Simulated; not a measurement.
**C: what the settings do to the optical spectrum**

Aim: to see which settings the spectrum of C depends on, and what each costs.

Method: DFT, PBE, plane-wave PAW, default files, scalar-relativistic, independent-particle optical response without local fields.

## (1) Set-up

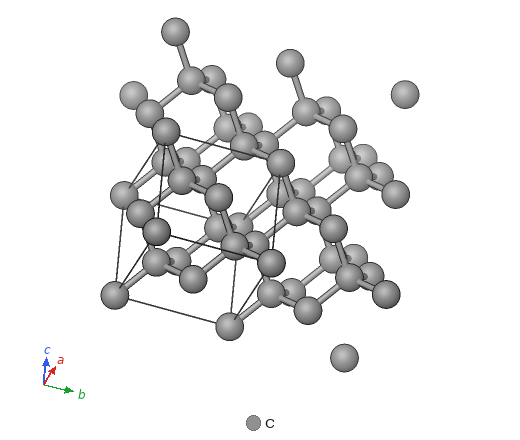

Start, viewed from a free direction; carbon grey. 1×2×2 cells are drawn. This picture shows the conventional cell, with its axes. Bonds to atoms that aren't drawn are left out. Some periodic images of atoms are drawn too.

## (2) Spectrum

With the density converged, the vertical transitions are summed over the zone.

Contents of input.yaml:

```yaml
crystal:
  lattice:
    - [0.0, 1.78337, 1.78337]
    - [1.78337, 0.0, 1.78337]
    - [1.78337, 1.78337, 0.0]
  atoms:
    - { symbol: C, position: [0.75, 0.75, 0.75] }
    - { symbol: C, position: [0.5, 0.5, 0.5] }
kpoints:
  mp_grid: { grid: [11, 11, 11] }
scf:
  occupations: { method: fixed }
hamiltonian:
  xc: pbe
  pseudopotentials: { kind: paw }
output:
  optics:
    e_range: [0, 14]
    de: 0.05
    sigma: 0.1
    nscf_kmesh: { grid: [12, 12, 12] }
    bands: { spectra_wanted_up_to: 14 }
```

Launch:

```
$ dft run input.yaml --threads 4 --pin off --max-ram 8192MiB --backend cpu --events-out ev --progress --plain --runs-dir out
```

Numbers of over 12 decimals in the logs are rounded to 6 here.

Log:

```text
[...]
Crystal: 2 atoms, lattice volume = 11.344 Å³
Basis set: ecut = 420 eV, 229 PW (Γ)
Bands: 8, of which v1, the nominal top of the filled ones, is band 4 counted from 1 (3 counted from 0)
[...]
Space group: Fd-3m (ITA 227), of the structure as read, at distance tolerance 2.2e-5 Å
k-points: 56 of 1331
[...]
preconditioner: auto → none  [insulator: Δε(μ)=4.144 eV  Ē_g=19.632 eV  n_scr=0 (ndim 8)  ℏωp=31.2 eV  f_vac=0.000  ε∞_Penn≈3.5]
[...]
SCF 1 converged in 7 iterations: F = -501.615474 eV  dr2 = 3.05e-13
[...]
SCF converged after 7 iterations
Free energy (F): -501.615474 eV
[...]
Fermi energy:    13.316472 eV
[...]
(head of the table of spectra)
# eps_inf(xx yy zz) = 5.957817 5.957817 5.957817
# eps_inf_bands = all
# eps_inf_summed_bands(xx yy zz) = 5.856268 5.856268 5.856268
# eps_inf_completed(xx yy zz) = 5.957817 5.957817 5.957817
# k_sum = mesh_cells
# eps2_relative_error = 0.0019
# eps_inf_relative_error = 0.0053
# f_sum_n_eff(xx yy zz) = 6.250742 6.250742 6.250742 of n_electrons = 8.000000
# f_sum_n_eff_momentum_only(xx yy zz) = 7.125544 7.125544 7.125544
# n_bands = 10
# n_bands_set_by = photon_energy
# valid_up_to_ev = 21.199730
# evaluated_top_ev = 48.550000
# all_electron_strengths = true
# band_completion = completed
# lanczos_steps = 5
# wanted_up_to_ev = 14.000000
# change_inside_cells = 0.0005 (estimated)
```

It took 3.7 s on 4 threads of Intel Xeon at 2.50GHz (Skylake/Cascade Lake), shared host; peak memory 0.46 GiB; 12 s of CPU time.

Numbers from this step:

| Property | Result |
| --- | --- |
| electronic dielectric constant ε∞, mean over x, y and z (by symmetry where fewer were run) | 5.958 |
| absorption onset, first axis (α over 10⁴ cm⁻¹, or the direct gap if that lies higher) | 5.594 eV |
| main peak of Im epsilon, first axis | 11.11 eV |
| least direct gap on the mesh | 5.594 eV |
| bands summed | 10 |
| spectra valid up to | 21.20 eV |
| program's estimate of the k-sum error in Im epsilon | 0.19 % |
| electrons in the f-sum | 6.251 |

The Im ε, any direction has structure finer than the step of the table below, so its rows give means over 1 eV, whole bins alone (the curve runs from 0 to 14 eV). Peaks (eV: height): 11.1: 33.9.

Table of Im ε, any direction by photon energy; means over each step:

```
photon energy (eV)  Im ε, any direction
                 5              0.00172
                 6                 1.68
                 7                 3.10
                 8                 4.01
                 9                 5.26
                10                 7.73
                11                 20.7
                12                 12.3
                13                 7.30
```

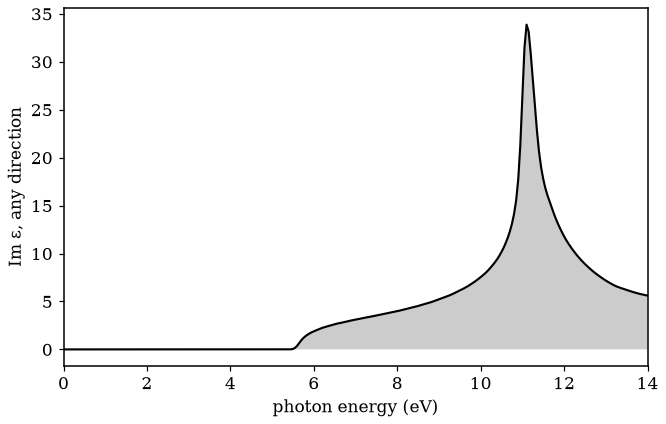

Im ε, any direction, plotted against photon energy.

## (3) Scissors of 0.4 eV

The gap is opened by hand; the transitions move up and the static response falls.

input.yaml: that of step 2 with these lines changed.

```diff
@@ -20,2 +20,3 @@
     sigma: 0.1
+    scissors: 0.4
     nscf_kmesh: { grid: [12, 12, 12] }
```

Log:

```text
[...]
Crystal: 2 atoms, lattice volume = 11.344 Å³
Basis set: ecut = 420 eV, 229 PW (Γ)
Bands: 8, of which v1, the nominal top of the filled ones, is band 4 counted from 1 (3 counted from 0)
[...]
k-points: 56 of 1331
[...]
SCF 1 converged in 7 iterations: F = -501.615474 eV  dr2 = 3.05e-13
[...]
SCF converged after 7 iterations
Free energy (F): -501.615474 eV
[...]
Fermi energy:    13.316472 eV
[...]
(head of the table of spectra)
# eps_inf(xx yy zz) = 5.783842 5.783842 5.783842
# eps_inf_bands = all
# eps_inf_summed_bands(xx yy zz) = 5.683404 5.683404 5.683404
# eps_inf_completed(xx yy zz) = 5.783842 5.783842 5.783842
# k_sum = mesh_cells
# eps2_relative_error = 0.0019
# eps_inf_relative_error = 0.0054
# f_sum_n_eff(xx yy zz) = 6.250742 6.250742 6.250742 of n_electrons = 8.000000
# f_sum_n_eff_momentum_only(xx yy zz) = 7.125544 7.125544 7.125544
# n_bands = 10
# n_bands_set_by = photon_energy
# valid_up_to_ev = 21.599730
# evaluated_top_ev = 48.950000
# all_electron_strengths = true
# band_completion = completed
# lanczos_steps = 5
# wanted_up_to_ev = 14.000000
# change_inside_cells = 0.0004 (estimated)
```

The job ended after 3.9 s (4 threads; peak memory 0.46 GiB).

Numbers from this step:

- electronic dielectric constant ε∞, mean over x, y and z (by symmetry where fewer were run): 5.784
- absorption onset, first axis (α over 10⁴ cm⁻¹, or the direct gap if that lies higher): 5.994 eV
- main peak of Im epsilon, first axis: 11.51 eV
- least direct gap on the mesh: 5.994 eV
- spectra valid up to: 21.60 eV

The Im ε has structure finer than the step of the table below, so its rows give means over 1 eV, whole bins alone (the curve runs from 0 to 14 eV). Peaks (eV: height): base run 11.1: 33.9; scissors of 0.4 eV 11.5: 33.9.

The runs together. Table of Im ε by photon energy; means over each step:

```
photon energy (eV)  base run  scissors of 0.4 eV
                 5   0.00172                   0
                 6      1.68               0.735
                 7      3.10                2.70
                 8      4.01                3.63
                 9      5.26                4.68
                10      7.73                6.46
                11      20.7                13.9
                12      12.3                18.6
                13      7.30                8.66
```

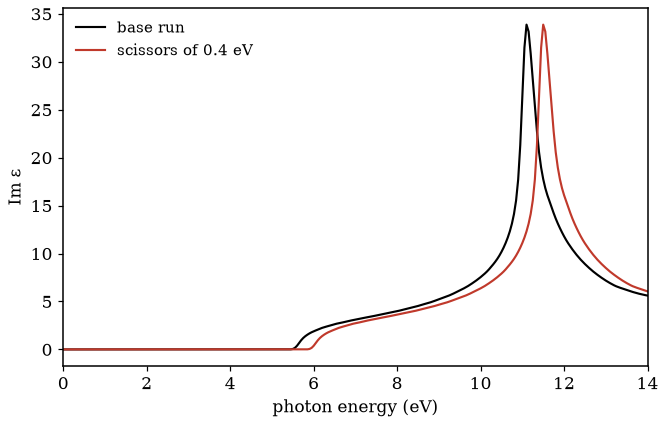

Im ε, plotted against photon energy.

ε∞ goes from 5.96 to 5.78, the least direct gap goes from 5.59 to 5.99 eV, the onset goes from 5.59 to 5.99 eV and the main peak goes from 11.1 to 11.5 eV, at about the same cost.

## (4) Scissors of 0.8 eV

input.yaml: that of step 3 with these lines changed.

```diff
@@ -20,3 +20,3 @@
     sigma: 0.1
-    scissors: 0.4
+    scissors: 0.8
     nscf_kmesh: { grid: [12, 12, 12] }
```

Log:

```text
[...]
Crystal: 2 atoms, lattice volume = 11.344 Å³
Basis set: ecut = 420 eV, 229 PW (Γ)
Bands: 8, of which v1, the nominal top of the filled ones, is band 4 counted from 1 (3 counted from 0)
[...]
k-points: 56 of 1331
[...]
SCF 1 converged in 7 iterations: F = -501.615474 eV  dr2 = 3.05e-13
[...]
SCF converged after 7 iterations
Free energy (F): -501.615474 eV
[...]
Fermi energy:    13.316472 eV
[...]
(head of the table of spectra)
# eps_inf(xx yy zz) = 5.622637 5.622637 5.622637
# eps_inf_bands = all
# eps_inf_summed_bands(xx yy zz) = 5.523285 5.523285 5.523285
# eps_inf_completed(xx yy zz) = 5.622637 5.622637 5.622637
# k_sum = mesh_cells
# eps2_relative_error = 0.0019
# eps_inf_relative_error = 0.0054
# f_sum_n_eff(xx yy zz) = 6.250742 6.250742 6.250742 of n_electrons = 8.000000
# f_sum_n_eff_momentum_only(xx yy zz) = 7.125544 7.125544 7.125544
# n_bands = 10
# n_bands_set_by = photon_energy
# valid_up_to_ev = 21.999730
# evaluated_top_ev = 49.350000
# all_electron_strengths = true
# band_completion = completed
# lanczos_steps = 5
# wanted_up_to_ev = 14.000000
# change_inside_cells = 0.0004 (estimated)
```

Elapsed: 4.2 s, on 4 threads; peak memory 0.46 GiB; 13 s of CPU time.

Numbers from this step:

```
electronic dielectric constant ε∞, mean over x, y and z (by symmetry where fewer were run) : 5.623
absorption onset, first axis (α over 10⁴ cm⁻¹, or the direct gap if that lies higher)      : 6.394 eV
main peak of Im epsilon, first axis                                                        : 11.91 eV
least direct gap on the mesh                                                               : 6.394 eV
spectra valid up to                                                                        : 22.00 eV
```

The Im ε has structure finer than the step of the table below, so its rows give means over 1 eV, whole bins alone (the curve runs from 0 to 14 eV). Peaks (eV: height): base run 11.1: 33.9; scissors of 0.8 eV 11.9: 33.9.

The runs together. Im ε against photon energy; means over each step:

```
photon energy (eV)  base run  scissors of 0.8 eV
                 5   0.00172                   0
                 6      1.68              0.0872
                 7      3.10                2.14
                 8      4.01                3.28
                 9      5.26                4.22
                10      7.73                5.60
                11      20.7                8.69
                12      12.3                21.7
                13      7.30                10.8
```

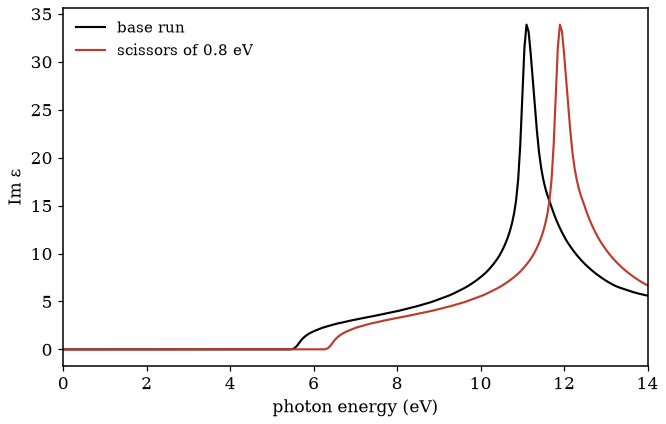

Im ε against photon energy.

ε∞ goes from 5.96 to 5.62, the least direct gap goes from 5.59 to 6.39 eV, the onset goes from 5.59 to 6.39 eV and the main peak goes from 11.1 to 11.9 eV, at about the same cost.

## (5) Scissors of 1.2 eV

input.yaml: that of step 4 with these lines changed.

```diff
@@ -20,3 +20,3 @@
     sigma: 0.1
-    scissors: 0.8
+    scissors: 1.2
     nscf_kmesh: { grid: [12, 12, 12] }
```

Log:

```text
[...]
Crystal: 2 atoms, lattice volume = 11.344 Å³
Basis set: ecut = 420 eV, 229 PW (Γ)
Bands: 8, of which v1, the nominal top of the filled ones, is band 4 counted from 1 (3 counted from 0)
[...]
k-points: 56 of 1331
[...]
SCF 1 converged in 7 iterations: F = -501.615474 eV  dr2 = 3.05e-13
[...]
SCF converged after 7 iterations
Free energy (F): -501.615474 eV
[...]
Fermi energy:    13.316472 eV
[...]
(head of the table of spectra)
# eps_inf(xx yy zz) = 5.472760 5.472760 5.472760
# eps_inf_bands = all
# eps_inf_summed_bands(xx yy zz) = 5.374467 5.374467 5.374467
# eps_inf_completed(xx yy zz) = 5.472760 5.472760 5.472760
# k_sum = mesh_cells
# eps2_relative_error = 0.0019
# eps_inf_relative_error = 0.0054
# f_sum_n_eff(xx yy zz) = 6.250742 6.250742 6.250742 of n_electrons = 8.000000
# f_sum_n_eff_momentum_only(xx yy zz) = 7.125544 7.125544 7.125544
# n_bands = 10
# n_bands_set_by = photon_energy
# valid_up_to_ev = 22.399730
# evaluated_top_ev = 49.750000
# all_electron_strengths = true
# band_completion = completed
# lanczos_steps = 5
# wanted_up_to_ev = 14.000000
# change_inside_cells = 0.0004 (estimated)
```

Wall time 3.9 s (4 threads); peak memory 0.46 GiB.

Numbers from this step:

| Property | Result |
| --- | --- |
| electronic dielectric constant ε∞, mean over x, y and z (by symmetry where fewer were run) | 5.473 |
| absorption onset, first axis (α over 10⁴ cm⁻¹, or the direct gap if that lies higher) | 6.794 eV |
| main peak of Im epsilon, first axis | 12.31 eV |
| least direct gap on the mesh | 6.794 eV |
| spectra valid up to | 22.40 eV |

The Im ε has structure finer than the step of the table below, so its rows give means over 1 eV, whole bins alone (the curve runs from 0 to 14 eV). Peaks (eV: height): base run 11.1: 33.9; scissors of 1.2 eV 12.3: 33.9.

The runs together. Table of Im ε by photon energy; means over each step:

```
photon energy (eV)  base run  scissors of 1.2 eV
                 5   0.00172                   0
                 6      1.68                   0
                 7      3.10                1.18
                 8      4.01                2.91
                 9      5.26                3.81
                10      7.73                4.95
                11      20.7                7.02
                12      12.3                18.4
                13      7.30                14.6
```

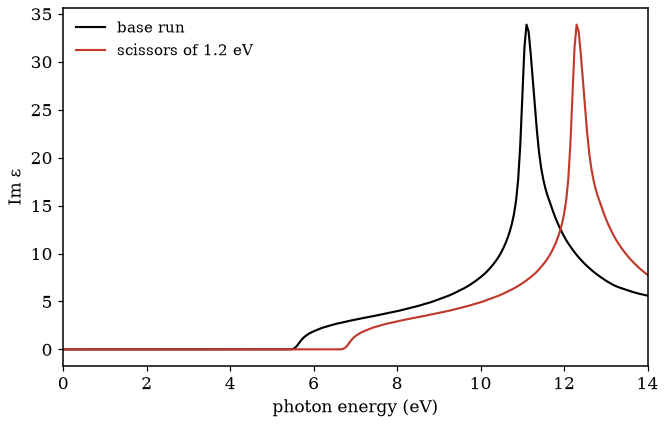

Im ε, plotted against photon energy.

ε∞ goes from 5.96 to 5.47, the least direct gap goes from 5.59 to 6.79 eV, the onset goes from 5.59 to 6.79 eV and the main peak goes from 11.1 to 12.3 eV, at about the same cost.

## (6) Scissors of 1.6 eV

A scissors shift moves all empty bands up rigidly, as a cheap stand-in for the quasiparticle correction.

input.yaml: that of step 5 with these lines changed.

```diff
@@ -20,3 +20,3 @@
     sigma: 0.1
-    scissors: 1.2
+    scissors: 1.6
     nscf_kmesh: { grid: [12, 12, 12] }
```

Log:

```text
[...]
Crystal: 2 atoms, lattice volume = 11.344 Å³
Basis set: ecut = 420 eV, 229 PW (Γ)
Bands: 8, of which v1, the nominal top of the filled ones, is band 4 counted from 1 (3 counted from 0)
[...]
k-points: 56 of 1331
[...]
SCF 1 converged in 7 iterations: F = -501.615474 eV  dr2 = 3.05e-13
[...]
SCF converged after 7 iterations
Free energy (F): -501.615474 eV
[...]
Fermi energy:    13.316472 eV
[...]
(head of the table of spectra)
# eps_inf(xx yy zz) = 5.332985 5.332985 5.332985
# eps_inf_bands = all
# eps_inf_summed_bands(xx yy zz) = 5.235727 5.235727 5.235727
# eps_inf_completed(xx yy zz) = 5.332985 5.332985 5.332985
# k_sum = mesh_cells
# eps2_relative_error = 0.0019
# eps_inf_relative_error = 0.0054
# f_sum_n_eff(xx yy zz) = 6.250742 6.250742 6.250742 of n_electrons = 8.000000
# f_sum_n_eff_momentum_only(xx yy zz) = 7.125544 7.125544 7.125544
# n_bands = 10
# n_bands_set_by = photon_energy
# valid_up_to_ev = 22.799730
# evaluated_top_ev = 50.150000
# all_electron_strengths = true
# band_completion = completed
# lanczos_steps = 5
# wanted_up_to_ev = 14.000000
# change_inside_cells = 0.0004 (estimated)
```

Wall time 4.1 s (4 threads); peak memory 0.46 GiB; 13 s of CPU time.

Read-outs, printed or worked out from the files:

```
electronic dielectric constant ε∞, mean over x, y and z (by symmetry where fewer were run) : 5.333
absorption onset, first axis (α over 10⁴ cm⁻¹, or the direct gap if that lies higher)      : 7.194 eV
main peak of Im epsilon, first axis                                                        : 12.71 eV
least direct gap on the mesh                                                               : 7.194 eV
spectra valid up to                                                                        : 22.80 eV
```

[end of part 1 of 2]

[Logs are printed without paths, hosts, clocks, repeated set-up lines and the standing remarks that a program may print on its own settings, such as how far it seeks lower states.]

[Hosts, paths, dates, database ids (printed as entryN), source tags and the programs' standing remarks are cut or masked in the printed files.]
